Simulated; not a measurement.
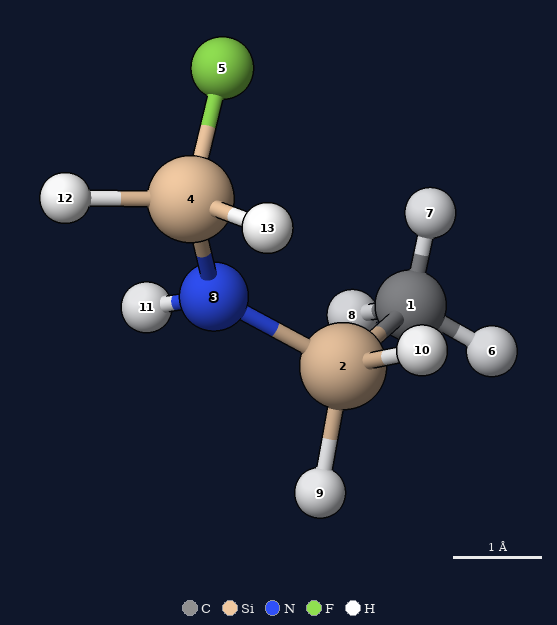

*The structure as given in the input (ball-and-stick view, seen at a tilt; atoms are numbered from 1 in the order of the input).*

**CH$_{8}$FNSi$_{2}$: single-point calculation**

- system: CH$_{8}$FNSi$_{2}$
- method: RKS PBE0-D4/def2-TZVPP

The geometry comes from this level: PBE0-D4/def2-TZVP.

### Input file
```yaml
crystal:
  periodic: [false, false, false]
  atoms:
    - {symbol: C, position_ang: [-0.468814, -0.072976, 2.087036]}
    - {symbol: Si, position_ang: [0.178081, 0.872145, 0.616750]}
    - {symbol: N, position_ang: [-0.408189, 0.251678, -0.897153]}
    - {symbol: Si, position_ang: [0.435229, -0.671669, -2.054280]}
    - {symbol: F, position_ang: [0.418196, -2.240155, -1.720944]}
    - {symbol: H, position_ang: [-0.073030, 0.344800, 3.016832]}
    - {symbol: H, position_ang: [-0.177588, -1.124346, 2.030475]}
    - {symbol: H, position_ang: [-1.559760, -0.024621, 2.137074]}
    - {symbol: H, position_ang: [-0.215090, 2.302678, 0.747290]}
    - {symbol: H, position_ang: [1.659240, 0.772835, 0.542328]}
    - {symbol: H, position_ang: [-1.401052, 0.351136, -1.060605]}
    - {symbol: H, position_ang: [-0.223628, -0.529457, -3.372902]}
    - {symbol: H, position_ang: [1.856907, -0.266650, -2.057103]}
basis:
  gaussian: {orbitals: def2-TZVPP}
hamiltonian: {xc: pbe0, dispersion: d4}
output: {orbitals: {seedname: orbitals}}
```

Run as:
```bash
dft run in.yaml --threads 4 --pin off --events-out ev --progress --plain --max-ram 10444MiB
```

### What the program printed
```
Functional definition: PBE0
  name "PBE0"
  cite "Adamo & Barone, J. Chem. Phys. 110, 6158 (1999) doi:10.1063/1.478522"
  cite "Perdew, Burke & Ernzerhof, Phys. Rev. Lett. 77, 3865 (1996) doi:10.1103/PhysRevLett.77.3865"
  parent pbe
  parameter a = 0.25
  parameter kappa = 0.804
  parameter beta = 0.06672455060314922
  exchange = (1 - a)*pbe_x(kappa = kappa, mu = beta*pi^2/3) + a*exact_x
  correlation = pbe_c(beta = beta)
1545 factors; their error is unknown
mean field evaluation 1: about -21112.4750 eV, gradient 7.7e1 eV
mean field evaluation 2: about -21101.5749 eV, gradient 1.0e2 eV
mean field evaluation 4: about -21123.4709 eV, gradient 5.6e0 eV
mean field evaluation 8: about -21123.5381 eV, gradient 1.2e-1 eV
mean field evaluation 16: about -21123.5803 eV, gradient 7.2e-5 eV
mean field -21123.58029568 eV, -776.2772577893 hartree, gradient 7.2e-5 eV, S^2 0.000000; 0 other end points of the search recorded, 0 dependent functions left out
reference -21123.58033233 eV, -776.2772591362 hartree; 29, 29 occupied and 260, 260 virtual orbitals, 1545 factors
Total energy: -21123.81884711 eV, -776.2860243928 hartree
```

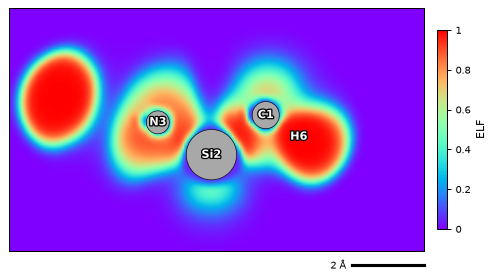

*Electron localisation function on the plane of atoms Si2, C1 and H6. Grey discs, where drawn, cover atomic cores.*

C–H (1.09 Å): the ELF climbs to about 1 towards the hydrogen, as it does in any bond to H; a covalent bond by its length.

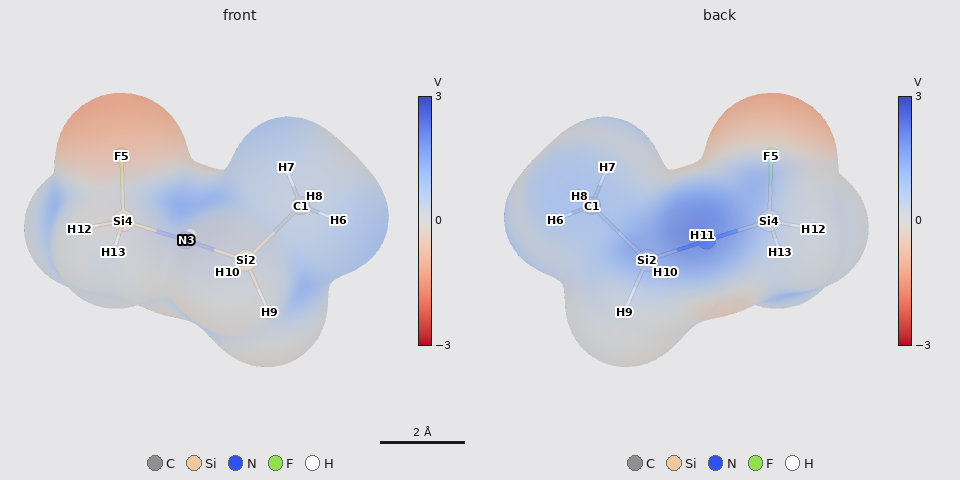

*The molecular electrostatic potential painted on the density surface at 0.002 e/bohr³, seen face on and from behind; red is negative and blue positive.*

A positive charge is drawn to the negative regions and a negative charge to the positive ones.

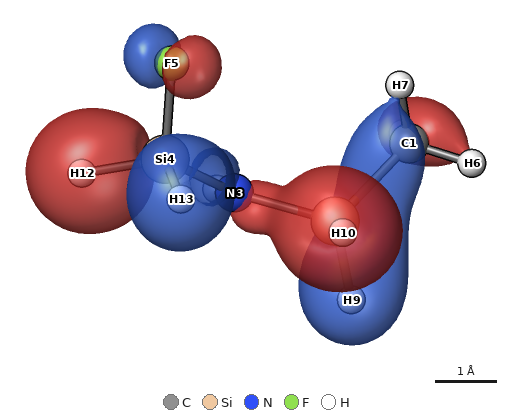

*The HOMO−1 at ±0.1 Å⁻³ᐟ² (blue and red are the two phases), seen at a tilt.*

By Hirshfeld shares it lies mainly on Si2 (20 %), Si4 (15 %), H12 (15 %), H10 (15 %) and H13 (10 %). Its energy is −9.18 eV.

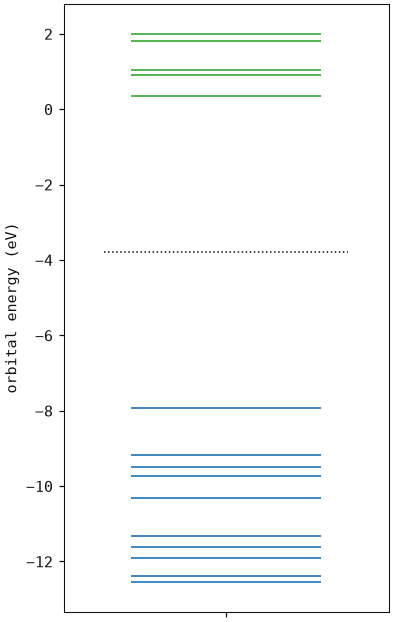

*Orbital energies near the frontier; the dotted line parts filled from empty levels, and levels within 0.02 eV of each other stand side by side.*

Highest filled −7.93 eV, lowest empty 0.34 eV, 8.27 eV apart.

### Key numbers

```csv
quantity,value
outcome,converged
total energy,−21123.8188 eV
mean-field energy,−21123.5803 eV
dispersion energy,−0.2385 eV
SCF solution under orbital rotations,stable
HOMO,−7.93 eV
LUMO,0.34 eV
hardware,"4 threads of INTEL XEON PLATINUM @ 2.30GHz, 23 GiB of memory available, shared host"
wall time,2.1 s (CPU time 7.4 s)
peak memory,0.83 GiB
```

Hardware used: 4 threads of Intel Xeon Platinum 8581C. The machine was shared with other jobs. The program was a development build.
